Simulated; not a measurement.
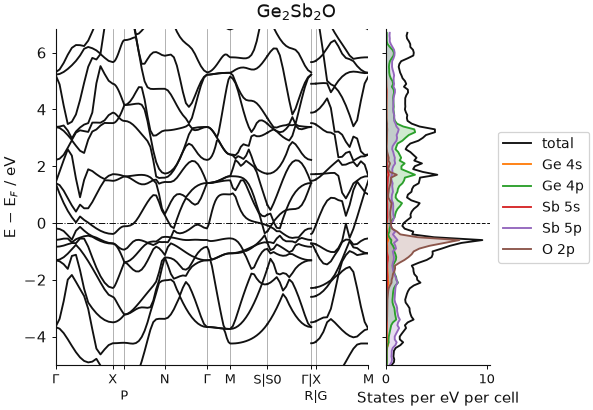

Band structure and density of states. Energies are counted from the Fermi level. The partial curves are projected on Löwdin-orthogonalised atomic shells.

The material is Ge$_{2}$Sb$_{2}$O, space group I4/mmm (No. 139), 5 atoms in the cell.

Method: DFT PBE, scalar-relativistic, plane waves, PAW, no spin polarisation, 14×14×14 k mesh, 420 eV cutoff.

### Metal, semiconductor or insulator?

A metal: 2 bands cross the Fermi level along this path.

### What is the density of states at the Fermi level?

The density of states at the Fermi level is about 2 per eV and cell (mean within 0.25 eV), or 0.4 per atom.

### What carries the states at the Fermi level?

By projected weight, the states within 0.3 eV of the Fermi level are Sb 5p (35 %), O 2p (30 %) and Ge 4p (25 %).

### Where is the tallest peak in the window, and which states make it?

The tallest peak in the window is at −0.6 eV; by projected weight it is O 2p (75 %) and Sb 5p (15 %).

The structure is an invented one, so it need not be a known or stable phase.

Time and hardware: the PBE single point behind this (5 atoms in its input) took 3.6 min of wall time on one thread of Intel Xeon Platinum 8259CL (Skylake/Cascade Lake), with a peak memory of 1.6 GiB. The host was shared, so the time is rough. The program was a development build.
